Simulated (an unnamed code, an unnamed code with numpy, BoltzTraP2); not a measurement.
## NaCoO2: Seebeck coefficient, 300 K against p-type doping, fitted and tested on a withheld row

System: NaCoO2, 1 Na, 1 Co and 2 O in the cell, space group R3m. Cell as run: a = 5.513, b = 5.513, c = 5.513 Å, angles 30.2, 30.2, 30.2°, 4 atoms. From the study “Band extrema and thermoelectric coefficients of NaCoO2”.

Method: DFT PBEsol, scalar-relativistic, plane waves, PAW (unnamed code). Settings shared by all rows: cutoff 420 eV. This run has no spin polarisation, although Co can carry a moment. Semilocal functionals usually give gaps that are too small, and light masses that are too light along with them. The run has no spin, although the cell holds d or f elements that can carry moments.

Boltzmann transport in rigid bands with a constant relaxation time, without phonon drag. Mean of the diagonal.

The table, with one value held back:

| p-type doping (cm⁻³) | Seebeck coefficient, 300 K (μV/K) |
| --- | --- |
| 1.000e17 | 985.3 |
| 1.000e18 | 786.9 |
| 3.000e18 | 692.2 |
| 1.000e19 | 588.5 |
| 3.000e19 | 493.8 |
| 1.000e20 | ? |
| 3.000e20 | 295.7 |
| 1.000e21 | 193.3 |

Fit the rows given and predict the Seebeck coefficient, 300 K at p-type doping = 1.000e20 cm⁻³.

**Law.** For a non-degenerate semiconductor the Seebeck coefficient moves by (k/e) ln 10 = 198 μV/K for each decade of carriers, a straight line in log10 n. Only rows with |S| over 200 μV/K (a picked bound, near the onset of degeneracy) and past any maximum of |S| are used. In symbols, S = c0 + c1 log10 n, with Seebeck coefficient, 300 K in μV/K.

**Fit.** Least squares on 6 rows: the means are 18.7385 for log10 n and 640.4 for the value; the sums about the means are Sxx = 7.27229 and Sxy = -1442.44. So c1 = Sxy/Sxx = -198.348 and c0 = 640.4 − c1 × 18.7385 = 4357.14.

| p-type doping (cm⁻³) | log10 n | computed | fit | computed − fit |
| --- | --- | --- | --- | --- |
| 1.000e17 | 17 | 985.3 | 985.22 | 0.08 |
| 1.000e18 | 18 | 786.9 | 786.88 | 0.02 |
| 3.000e18 | 18.477 | 692.2 | 692.26 | -0.06 |
| 1.000e19 | 19 | 588.5 | 588.53 | -0.03 |
| 3.000e19 | 19.477 | 493.8 | 493.92 | -0.12 |
| 3.000e20 | 20.477 | 295.7 | 295.57 | 0.13 |

The slope is -198 μV/K a decade, 100 % of the non-degenerate 198.

**Prediction.** At p-type doping = 1.000e20 cm⁻³, log10 n = 20, so the law predicts 390.18 μV/K. The computed value is 390.1 μV/K, 0.08 below the prediction (under 0.1 % of it). The row lies between fitted rows, so this is an interpolation. The miss is about equal to the rms residual of the fit, 0.08.

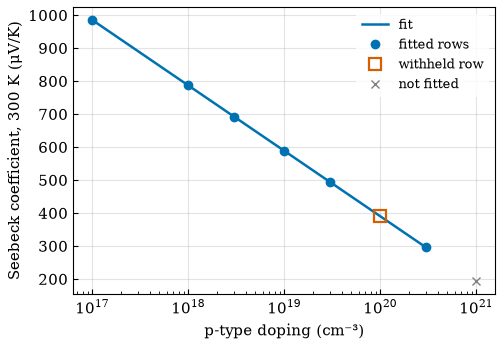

The rows, the fitted law and the withheld row.

Measured cost of this study's runs, whether or not they are used above (unnamed code, PBEsol, NaCoO2, 4 atoms, cutoff 420 eV), all on 2 threads of Intel Xeon Platinum 8488C (Sapphire Rapids), shared host:

| run | k-mesh | dense mesh | runs | wall time |
| --- | --- | --- | --- | --- |
| SCF | 9×9×9 | – | 1 | 2.5 s |
| cell relaxation | 9×9×9 | – | 1 | 22 s |
| cell relaxation | 12×12×12 | – | 2 | 14 to 35 s each |
| SCF, dense-mesh levels and bands, from a saved state | 12×12×12 | 18×18×18 | 1 | 18 s |
| SCF and states at listed k-points, from a saved state | 12×12×12 | – | 3 | 6 to 8.9 s each |

[Hosts, paths, dates, database ids (printed as entryN), source tags and the programs' standing remarks are cut or masked in the printed files.]
